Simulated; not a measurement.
**SiC: a line through a two-coordinate scan**

One line of a two-coordinate grid on SiC (F-43m, No. 216; 4 atoms in the cell): amplitude of mode 4 (365 cm⁻¹) is varied, at amplitude of mode 12 (830 cm⁻¹) = −0.040 Å.

The COD entry's cell or inner coordinates are ideal or old and differ from later refinements, so a difference from it is no clean test against experiment.

Computed with an electronic-structure code (DFT LDA, scalar-relativistic, plane waves, PAW, unless a step's input says otherwise).

4 further runs of the same task are left out: 4 set aside as unsound or not needed.

### Step 1. The system as given

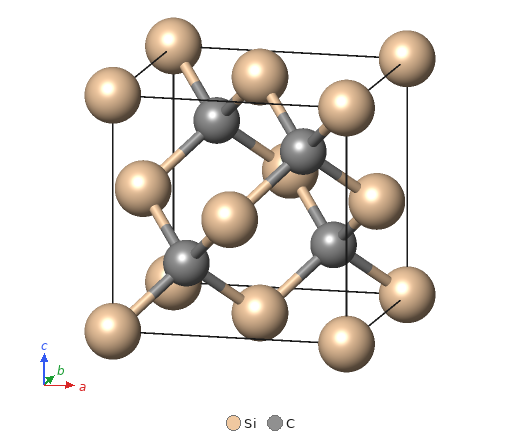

The starting structure, seen slightly off an axis (silicon light orange, carbon grey). Atoms on the faces are drawn again on the opposite ones. The cell drawn here is the conventional one.

Coordinates:

```cif
data_structure
_symmetry_space_group_name_H-M 'P 1'
_symmetry_Int_Tables_number 1
_cell_length_a 3.0609
_cell_length_b 3.0609
_cell_length_c 3.0609
_cell_angle_alpha 60.000
_cell_angle_beta 60.000
_cell_angle_gamma 60.000
_cell_volume 20.28
loop_
_atom_site_label
_atom_site_type_symbol
_atom_site_fract_x
_atom_site_fract_y
_atom_site_fract_z
_atom_site_occupancy
Si1 Si 0.00000 0.00000 0.00000 1
C1 C 0.75000 0.75000 0.75000 1
```

This cell was relaxed beforehand with the same method: volume 10.14 Å³/atom, gap on the mesh 1.30 eV.

### Step 2. What is varied

The energy is mapped over two normal modes frozen in (zone-centre modes of the cell shown, which folds in the wave vector (0, 1/2, 1/2) of the primitive cell).

- amplitude of mode 4 (365 cm⁻¹), largest displacement: 11 values from −0.060 to 0.060 Å
- amplitude of mode 12 (830 cm⁻¹), largest displacement: 11 values from −0.099 to 0.099 Å

Nothing else is relaxed (the cell and all other modes fixed). Energies count from the relaxed high-symmetry cell. Points are written as (first, second).

The modes come from a phonon run on the reference cell, made beforehand.

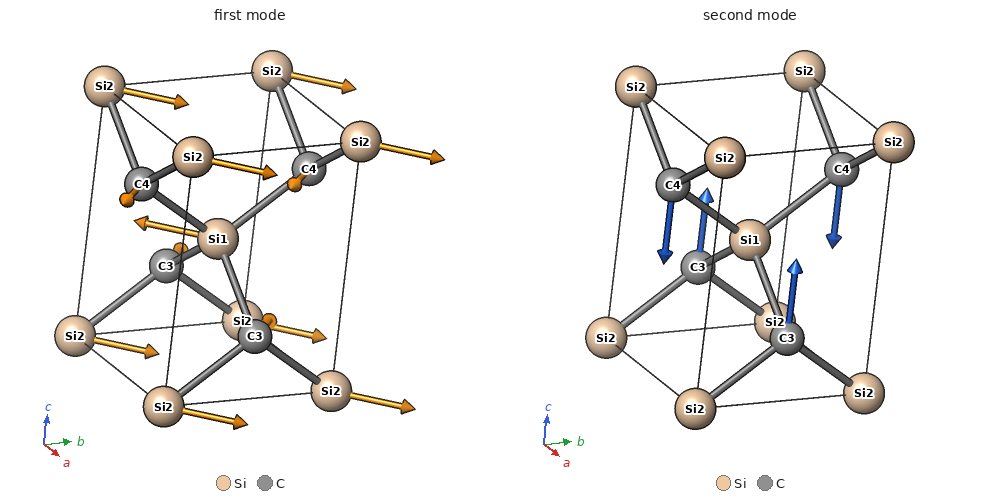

The reference structure; its two panels give the patterns of the first and the second mode as arrows.

Displacement patterns for an amplitude of 1 (Å):

```csv
atom,x1,y1,z1,x2,y2,z2
Si1,0.000,0.000,1.000,0.000,0.000,0.000
Si2,0.000,0.000,-1.000,0.000,0.000,0.000
C3,0.000,0.677,0.000,1.000,0.000,0.000
C4,0.000,-0.677,0.000,-1.000,0.000,0.000
```

### Step 3. The run at (−0.060 Å, −0.040 Å)

Contents of input.yaml:

```yaml
crystal:
  lattice:
    - [0.0, -2.1644105396, -2.1644105396]
    - [0.0, 2.1644105396, -2.1644105396]
    - [4.3288210792, 0.0, 0.0]
  atoms:
    - { symbol: Si, position: [0.5138605867, 0.5138605867, 0.5] }
    - { symbol: Si, position: [-0.0138605867, -0.0138605867, 0.0] }
    - { symbol: C, position: [0.0093834953, 0.4906165047, 0.2408520128] }
    - { symbol: C, position: [0.4906165047, 0.0093834953, 0.7591479872] }
basis:
  ecutwfc: 520.0
kpoints:
  mp_grid: { grid: [10, 10, 6] }
hamiltonian:
  xc: lda
  pseudopotentials: { kind: paw, paw: { folder: soft_1 } }
scf:
  occupations: { method: gaussian, width: 0.05 }
output:
  forces: true
  stress: true
  eigenvalues: true
```

Launch:

```console
$ dft run input.yaml --threads 1 --pin off --max-ram 2048MiB --backend cpu --events-out ev --progress --plain --runs-dir out
```

Output (excerpt; [...] marks lines left out):

```text
Warning: <dir> the record states the generating functional pbe (its physics header spells it `PBE`), which answers neither for hamiltonian.xc's functional nor for the lda family's — results may be inconsistent (PPs are generated against a specific XC)
[...]
Warning: RAYON_NUM_THREADS=1 ignored (pool sized by the plan → 1); use --threads N
[...]
Pseudopotentials: kind: paw
Pseudopotential: Si, paw, valence charge 4, recommended cutoff 420 eV (normal), <dir>
Pseudopotential: C, paw, valence charge 4, recommended cutoff 420 eV (normal), <dir>
Functional definition: SPW92
[...]
Crystal: 4 atoms, lattice volume = 40.558 Å³
Basis set: ecut = 520 eV, 1061 PW (Γ)
Bands: 12, of which v1, the nominal top of the filled ones, is band 8 counted from 1 (7 counted from 0)
Symmetry: 2 space group operations
Space group: C2 (ITA 5), of the structure as read, at distance tolerance 3.4e-5 Å
k-points: 172 of 600 (time reversal used)
[...]
SCF iter   1: F=—  HF=-1707.495430 eV  |F-HF|=—  |Δ(HF+E_count)|=         —  Δρ=1.41e-1  dr2=9.81e0  ethr=3.10e-3  ⟨swp⟩=6.0  Hψ=14861  notcnv=0
[...]
SCF iter   7: F=-1704.308948 eV  HF=-1704.308948 eV  |F-HF|=1.37e-8  |Δ(HF+E_count)|=   1.67e-6  Δρ=1.85e-5  dr2=5.39e-8  ethr=6.25e-10  ⟨swp⟩=5.5  Hψ=13852  notcnv=0
[...]
SCF converged after 7 iterations
Free energy (F): -1704.308948 eV
[...]
E sigma→0 (E₀):  -1704.308948 eV
Fermi energy:    10.156272 eV
[...]
--- Forces (eV/Å), atoms counted from 1 ---
  atom   1  Si     0.00000000     0.00000000     0.81053921
  atom   2  Si     0.00000000     0.00000000    -0.83196649
  atom   3  C      1.19728142     0.23550239     0.01071248
  atom   4  C     -1.19728142    -0.23550239     0.01071248
[...]
--- Stress (GPa, compression-positive) ---
        0.090120      -0.370781       0.000000
       -0.370781       0.384665       0.000000
        0.000000       0.000000       0.197408
  P = ⅓ Tr σ = 0.2241 GPa (2.241 kbar)
--- Band table (eV; the first three rows and the last of 172) ---
  k-point 0: bands = ["-5.9850", "-0.7800", "1.6227", "6.2605", "6.2742", "9.4260", "9.5095", "9.5357", "10.8591", "13.7655", "15.8984", "16.8394"]
[...]
```

It took 3.7 s on 1 thread of AMD EPYC 9R45 (Zen 5), shared host; peak memory 0.45 GiB.

Energy on the map's scale: 107 meV.

### Step 4. Point (−0.048 Å, −0.040 Å)

Contents of input.yaml:

```yaml
crystal:
  lattice:
    - [0.0, -2.1644105396, -2.1644105396]
    - [0.0, 2.1644105396, -2.1644105396]
    - [4.3288210792, 0.0, 0.0]
  atoms:
    - { symbol: Si, position: [0.5110884694, 0.5110884694, 0.5] }
    - { symbol: Si, position: [-0.0110884694, -0.0110884694, 0.0] }
    - { symbol: C, position: [0.0075067962, 0.4924932038, 0.2408520128] }
    - { symbol: C, position: [0.4924932038, 0.0075067962, 0.7591479872] }
basis:
  ecutwfc: 520.0
kpoints:
  mp_grid: { grid: [10, 10, 6] }
hamiltonian:
  xc: lda
  pseudopotentials: { kind: paw, paw: { folder: soft_1 } }
scf:
  occupations: { method: gaussian, width: 0.05 }
output:
  forces: true
  stress: true
  eigenvalues: true
  write_density: true
  write_potential: true
  elf: true
  volumetric_format: npy
```

Launch:

```console
$ dft run input.yaml --threads 1 --pin off --max-ram 2048MiB --backend cpu --events-out ev --progress --plain --runs-dir out
```

Output (excerpt; [...] marks lines left out):

```text
Warning: <dir> the record states the generating functional pbe (its physics header spells it `PBE`), which answers neither for hamiltonian.xc's functional nor for the lda family's — results may be inconsistent (PPs are generated against a specific XC)
[...]
Warning: RAYON_NUM_THREADS=1 ignored (pool sized by the plan → 1); use --threads N
[...]
[... 4 set-up lines as earlier in the session ...]
[...]
Crystal: 4 atoms, lattice volume = 40.558 Å³
Basis set: ecut = 520 eV, 1061 PW (Γ)
Bands: 12, of which v1, the nominal top of the filled ones, is band 8 counted from 1 (7 counted from 0)
[... 2 set-up lines as earlier in the session ...]
k-points: 172 of 600 (time reversal used)
[...]
SCF iter   1: F=—  HF=-1707.522859 eV  |F-HF|=—  |Δ(HF+E_count)|=         —  Δρ=1.41e-1  dr2=9.82e0  ethr=3.10e-3  ⟨swp⟩=6.0  Hψ=14826  notcnv=0
[...]
SCF iter   7: F=-1704.330140 eV  HF=-1704.330140 eV  |F-HF|=6.21e-9  |Δ(HF+E_count)|=   1.60e-6  Δρ=1.69e-5  dr2=4.77e-8  ethr=6.25e-10  ⟨swp⟩=9.0  Hψ=18570  notcnv=0
[...]
SCF converged after 7 iterations
Free energy (F): -1704.330140 eV
[...]
E sigma→0 (E₀):  -1704.330140 eV
Fermi energy:    10.155702 eV
[...]
--- Forces (eV/Å), atoms counted from 1 ---
  atom   1  Si     0.00000000     0.00000000     0.64922542
  atom   2  Si     0.00000000     0.00000000    -0.66644535
  atom   3  C      1.19951917     0.18827325     0.00860955
  atom   4  C     -1.19951917    -0.18827325     0.00860955
[...]
--- Stress (GPa, compression-positive) ---
        0.034013      -0.297531       0.000000
       -0.297530       0.440582       0.000000
        0.000000       0.000000       0.320997
  P = ⅓ Tr σ = 0.2652 GPa (2.652 kbar)
--- Band table (eV; the first three rows and the last of 172) ---
  k-point 0: bands = ["-5.9849", "-0.7795", "1.6206", "6.2577", "6.2665", "9.4332", "9.5094", "9.5274", "10.8591", "13.7652", "15.9246", "16.8356"]
[...]
```

Wall time 4.9 s (1 thread of AMD EPYC 9R45 (Zen 5), shared host); peak memory 0.42 GiB.

The maps below are laid out on this run's own conventional cell (a, b, c = 4.329, 4.329, 4.329 Å).

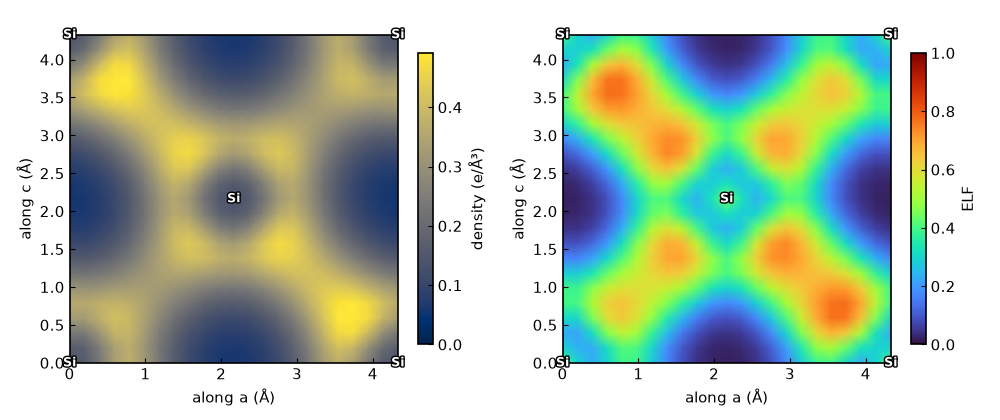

Density (left) and ELF (right) in a lattice plane of the grid's cell (edges 4.33 and 4.33 Å, at 0.011 of the third edge), which holds Si. Only atoms in the plane are labelled. Both are smooth fields of the valence electrons: close to the nuclei they are not physical.

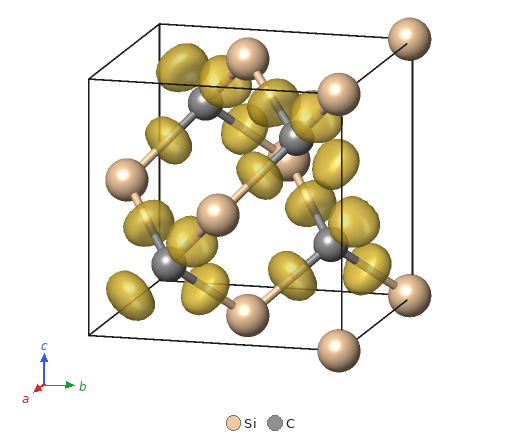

Surface of ELF = 0.85, drawn in one cell.

The highest ELF values outside the cores: 0.93 on the C–Si line, 0.8 Å from C.

Energy on the map's scale: 85 meV.

### Step 5. Grid point (−0.036 Å, −0.040 Å)

Contents of input.yaml:

```yaml
crystal:
  lattice:
    - [0.0, -2.1644105396, -2.1644105396]
    - [0.0, 2.1644105396, -2.1644105396]
    - [4.3288210792, 0.0, 0.0]
  atoms:
    - { symbol: Si, position: [0.508316352, 0.508316352, 0.5] }
    - { symbol: Si, position: [-0.008316352, -0.008316352, 0.0] }
    - { symbol: C, position: [0.0056300972, 0.4943699028, 0.2408520128] }
    - { symbol: C, position: [0.4943699028, 0.0056300972, 0.7591479872] }
basis:
  ecutwfc: 520.0
kpoints:
  mp_grid: { grid: [10, 10, 6] }
hamiltonian:
  xc: lda
  pseudopotentials: { kind: paw, paw: { folder: soft_1 } }
scf:
  occupations: { method: gaussian, width: 0.05 }
output:
  forces: true
  stress: true
  eigenvalues: true
```

Launch:

```console
$ dft run input.yaml --threads 1 --pin off --max-ram 2048MiB --backend cpu --events-out ev --progress --plain --runs-dir out
```

Output (excerpt; [...] marks lines left out):

```text
[...]
SCF converged after 7 iterations
Free energy (F): -1704.346635 eV
[...]
E sigma→0 (E₀):  -1704.346635 eV
Fermi energy:    10.154890 eV
[...]
--- Forces (eV/Å), atoms counted from 1 ---
  atom   1  Si     0.00000000     0.00000000     0.48737404
  atom   2  Si     0.00000000     0.00000000    -0.50033319
  atom   3  C      1.20128878     0.14115321     0.00648038
  atom   4  C     -1.20128878    -0.14115321     0.00648038
[...]
--- Stress (GPa, compression-positive) ---
       -0.009582      -0.223688       0.000000
       -0.223688       0.484162       0.000000
        0.000000       0.000000       0.417021
  P = ⅓ Tr σ = 0.2972 GPa (2.972 kbar)
--- Band table (eV; the first three rows and the last of 172) ---
  k-point 0: bands = ["-5.9849", "-0.7791", "1.6190", "6.2556", "6.2605", "9.4394", "9.5094", "9.5202", "10.8592", "13.7650", "15.9451", "16.8306"]
[...]
```

It took 3.7 s on 1 thread of AMD EPYC 9R45 (Zen 5), shared host; peak memory 0.46 GiB.

On the map this point reads 69 meV.

(Continued in part 2 of 2.)
